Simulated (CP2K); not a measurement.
**B3LYP/6-31G(d) (spherical functions) run of CH3N (methanimine)**

Aim: the vertical ionisation energy of CH3N (methanimine) at B3LYP/6-31G* (spherical functions), from 2 runs. 

The results are computed with CP2K 2026.2.

3 further runs of the same task are left out: 3 that didn't finish.

**Experimental background.**

From NIST CCCBDB, for the gas: dipole moment 2 D.

The results are compared with them further down.

## (1) The structure to begin with

CH3N: 5 atoms, total charge 0, spin state singlet. As SMILES, `C=N`. The shape is that of a PBE0-D4/def2-TZVP optimisation.

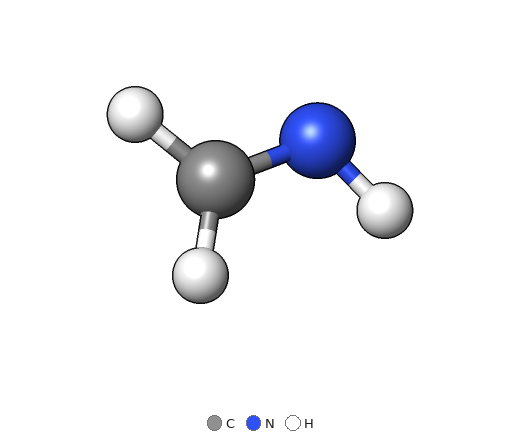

Viewed from a chosen angle; carbon grey, nitrogen blue, hydrogen white.

## (2) The energy at B3LYP/6-31G(d) (spherical functions)

Input file gas.inp:

```
&GLOBAL
   PROJECT gas
   RUN_TYPE ENERGY
   PRINT_LEVEL MEDIUM
&END GLOBAL
&FORCE_EVAL
   METHOD QUICKSTEP
   &DFT
      BASIS_SET_FILE_NAME ./6_31gs.basis
      POTENTIAL_FILE_NAME POTENTIAL
      CHARGE 0
      MULTIPLICITY 1
      &QS
         METHOD GAPW
         EPS_DEFAULT 1.0E-10
      &END QS
      &MGRID
         CUTOFF 280
         REL_CUTOFF 50
         NGRIDS 4
      &END MGRID
      &POISSON
         PERIODIC NONE
         POISSON_SOLVER MULTIPOLE
      &END POISSON
      &SCF
         SCF_GUESS ATOMIC
         EPS_SCF 1.0E-07
         MAX_SCF 150
         ADDED_MOS 10
         &DIAGONALIZATION
            ALGORITHM STANDARD
         &END DIAGONALIZATION
         &MIXING
            METHOD DIRECT_P_MIXING
            ALPHA 0.4
         &END MIXING
      &END SCF
      &XC
         &XC_FUNCTIONAL
            &HYB_GGA_XC_B3LYP
            &END HYB_GGA_XC_B3LYP
         &END XC_FUNCTIONAL
         &HF
            FRACTION 0.2
            &SCREENING
               EPS_SCHWARZ 1.0E-10
               SCREEN_ON_INITIAL_P F
            &END SCREENING
            &INTERACTION_POTENTIAL
               POTENTIAL_TYPE COULOMB
            &END INTERACTION_POTENTIAL
            &MEMORY
               MAX_MEMORY 1050
            &END MEMORY
         &END HF
      &END XC
      &PRINT
         &MOMENTS
            PERIODIC F
            REFERENCE COM
            MAX_MOMENT 1
         &END MOMENTS
         &MO ON
            ENERGIES T
            OCCUPATION_NUMBERS T
            NDIGITS 6
            &EACH
               QS_SCF 0
            &END EACH
            ADD_LAST NUMERIC
         &END MO
         &LOWDIN ON
         &END LOWDIN
         &HIRSHFELD OFF
         &END HIRSHFELD
      &END PRINT
   &END DFT
   &SUBSYS
      &CELL
         ABC [angstrom] 8.7 9.8 7.6
         PERIODIC NONE
      &END CELL
      &COORD
         C      4.546300     4.447050     3.779600
         N      5.206700     5.487850     3.515700
         H      3.493300     4.432950     4.084300
         H      5.041000     3.476650     3.705400
         H      4.630200     6.323350     3.623000
      &END COORD
      &KIND C
         BASIS_SET 6-31Gs
         POTENTIAL ALL
         LEBEDEV_GRID 194
         RADIAL_GRID 100
      &END KIND
      &KIND N
         BASIS_SET 6-31Gs
         POTENTIAL ALL
         LEBEDEV_GRID 194
         RADIAL_GRID 100
      &END KIND
      &KIND H
         BASIS_SET 6-31Gs
         POTENTIAL ALL
         LEBEDEV_GRID 194
         RADIAL_GRID 100
      &END KIND
   &END SUBSYS
&END FORCE_EVAL
```

Command:

```bash
$ OMP_NUM_THREADS=1 cp2k.psmp gas.inp > gas.out
```

Output (excerpt; [...] marks lines left out):

```text
CP2K| version string:                                       CP2K version 2026.2
[...]
 GLOBAL| Method name                                                        CP2K
[...]
 GLOBAL| Run type                                                         ENERGY
[...]
 DFT| Spin restricted Kohn-Sham (RKS) calculation                            RKS
 DFT| Multiplicity                                                             1
[...]
 DFT| Charge                                                                   0
[...]
 FUNCTIONAL| HYB_GGA_XC_B3LYP:
[...]
 QS| Method:                                                                GAPW
[...]
 QS| Density cutoff [a.u.]:                                                140.0
[...]
 QS| Relative density cutoff [a.u.]:                                        25.0
[...]
                             - Atoms:                                          5
[...]
                             - Spherical basis functions:                     34
[...]
 Number of electrons:                                                         16
[...]
     1 P_Mix/Diag. 0.40E+00    1.5     0.51557119       -94.8877805787 -9.49E+01
[...]
    14 DIIS/Diag.  0.91E-07    0.8     0.00000003       -94.6242809201 -2.13E-13
  *** SCF run converged in    14 steps ***
[...]
  Overlap energy of the core charge distribution:               0.00000431092490
  Self energy of the core charge distribution:                -81.14374523884399
  Core Hamiltonian energy:                                    -13.17465630576404
  Hartree energy:                                              30.01725761633379
  Exchange-correlation energy:                                 -4.50690240107222
  Hartree-Fock Exchange energy:                                -2.56363823133648
[...]
                     Mulliken Population Analysis
 #  Atom  Element  Kind  Atomic population                           Net charge
       1     C        1          6.127208                             -0.127208
       2     N        2          7.444184                             -0.444184
       3     H        3          0.870421                              0.129579
       4     H        3          0.848992                              0.151008
       5     H        3          0.709195                              0.290805
 # Total charge                             16.000000                  0.000000
[...]
  Dipole moment [Debye]
    X= -0.1843265E+01 Y= -0.3034439E+00 Z=  0.5554922E+00  Total=      1.9489167
 ENERGY| Total FORCE_EVAL ( QS ) energy [hartree]            -94.624280920080679
[...]
```

Run time: 13 s. Hardware: 1 thread of Arm Neoverse V1, shared host; peak memory 0.42 GiB.

## (3) The doublet cation at the same level

Input file molecule.inp:

```
&GLOBAL
  PROJECT molecule
  RUN_TYPE ENERGY
  PRINT_LEVEL MEDIUM
&END GLOBAL

&FORCE_EVAL
  METHOD QUICKSTEP
  &DFT
    BASIS_SET_FILE_NAME ./6_31gs.basis
    POTENTIAL_FILE_NAME POTENTIAL
    CHARGE 1
    MULTIPLICITY 2
    SPIN_POLARIZED T
    &QS
      METHOD GAPW
      EPS_DEFAULT 1.0E-10
    &END QS
    &MGRID
      CUTOFF 280
      REL_CUTOFF 50
      NGRIDS 4
    &END MGRID
    &POISSON
      PERIODIC NONE
      POISSON_SOLVER MULTIPOLE
    &END POISSON
    &SCF
      SCF_GUESS ATOMIC
      EPS_SCF 1.0E-06
      MAX_SCF 40
      &OT
        MINIMIZER DIIS
        PRECONDITIONER FULL_ALL
      &END OT
      &OUTER_SCF
        EPS_SCF 1.0E-06
        MAX_SCF 10
      &END OUTER_SCF
    &END SCF
    &XC
      &XC_FUNCTIONAL
        &HYB_GGA_XC_B3LYP
        &END HYB_GGA_XC_B3LYP
      &END XC_FUNCTIONAL
      &HF
        FRACTION 0.2
        &SCREENING
          EPS_SCHWARZ 1.0E-10
        &END SCREENING
        &MEMORY
          MAX_MEMORY 1050
        &END MEMORY
      &END HF
    &END XC
    &PRINT
      &MOMENTS
        PERIODIC F
        REFERENCE COM
        MAX_MOMENT 1
      &END MOMENTS
      &MO_CUBES
        NLUMO 1
        NHOMO -1
        WRITE_CUBE F
      &END MO_CUBES
      &LOWDIN ON
      &END LOWDIN
      &HIRSHFELD OFF
      &END HIRSHFELD
    &END PRINT
  &END DFT
  &SUBSYS
    &CELL
      ABC 8.7 9.8 7.6
      PERIODIC NONE
    &END CELL
    &COORD
      SCALED T
      C    0.52256322   0.45378061   0.49731579
      N    0.59847126   0.55998469   0.46259211
      H    0.40152874   0.45234184   0.53740789
      H    0.57942529   0.35476020   0.48755263
      H    0.53220690   0.64523980   0.47671053
    &END COORD
    &KIND C
      BASIS_SET 6-31Gs
      POTENTIAL ALL
      LEBEDEV_GRID 194
      RADIAL_GRID 100
    &END KIND
    &KIND N
      BASIS_SET 6-31Gs
      POTENTIAL ALL
      LEBEDEV_GRID 194
      RADIAL_GRID 100
    &END KIND
    &KIND H
      BASIS_SET 6-31Gs
      POTENTIAL ALL
      LEBEDEV_GRID 194
      RADIAL_GRID 100
    &END KIND
  &END SUBSYS
&END FORCE_EVAL
```

Command:

```bash
$ OMP_NUM_THREADS=1 cp2k.psmp -i molecule.inp -o molecule.out
```

Output (excerpt; [...] marks lines left out):

```text
CP2K| version string:                                       CP2K version 2026.2
[...]
 GLOBAL| Method name                                                        CP2K
[...]
 GLOBAL| Run type                                                         ENERGY
[...]
 DFT| Spin unrestricted (spin-polarized) Kohn-Sham calculation               UKS
 DFT| Multiplicity                                                             2
[...]
 DFT| Charge                                                                   1
[...]
 FUNCTIONAL| HYB_GGA_XC_B3LYP:
[...]
 QS| Method:                                                                GAPW
[...]
 QS| Density cutoff [a.u.]:                                                140.0
[...]
 QS| Relative density cutoff [a.u.]:                                        25.0
[...]
                             - Atoms:                                          5
[...]
                             - Spherical basis functions:                     34
[...]
 Number of electrons:                                                          8
[...]
     1 OT DIIS     0.15E+00    2.2     0.17175928       -90.7567331891 -9.08E+01
[...]
     3 OT DIIS     0.15E+00    1.4     0.00000066       -94.2399645351 -3.69E-10
  *** SCF run converged in     3 steps ***
[...]
  Overlap energy of the core charge distribution:               0.00000431092785
  Self energy of the core charge distribution:                -81.14374523884399
  Core Hamiltonian energy:                                    -13.57038285339930
  Hartree energy:                                              30.41784038525248
  Exchange-correlation energy:                                 -4.21217732787779
  Hartree-Fock Exchange energy:                                -2.49836586158937
[...]
  Dipole moment [Debye]
    X= -0.1685682E+01 Y= -0.2339454E+00 Z=  0.5039724E+00  Total=      1.7748918
[...]
 HOMO - LUMO gap [eV] :    4.499266
 ENERGY| Total FORCE_EVAL ( QS ) energy [hartree]            -94.239964535109891
[...]
```

It took 62 s on 1 thread of Arm Neoverse V1, shared host; peak memory 0.5 GiB.

## (4) Summary of results

At B3LYP/6-31G* (spherical functions):

| quantity | value |
| --- | --- |
| singlet CH3N: total energy | -94.62428 Eh |
| singlet CH3N: dipole moment | 1.95 D |
| singlet CH3N: HOMO energy | -7.21 eV |
| singlet CH3N: LUMO energy | -0.16 eV |
| singlet CH3N: HOMO–LUMO gap | 7.05 eV |
| doublet cation: total energy | -94.23996 Eh |
| doublet cation: HOMO energy (highest over α and β) | -18.15 eV |
| doublet cation: LUMO energy (lowest over α and β) | -13.65 eV |
| doublet cation: ⟨S²⟩ | 0.760 |
| vertical ionisation energy (to the doublet cation) | 10.458 eV |

**Reading.** The vertical ionisation energy comes to 10.46 eV (1009 kJ/mol). −ε(HOMO) before ionisation, 7.21 eV, is 3.25 eV below this ionisation energy. At B3LYP/6-31G*: Experiment gives 2.00 D for the dipole moment (NIST CCCBDB), so the computed value is 0.05 D (2.6 %) too low.
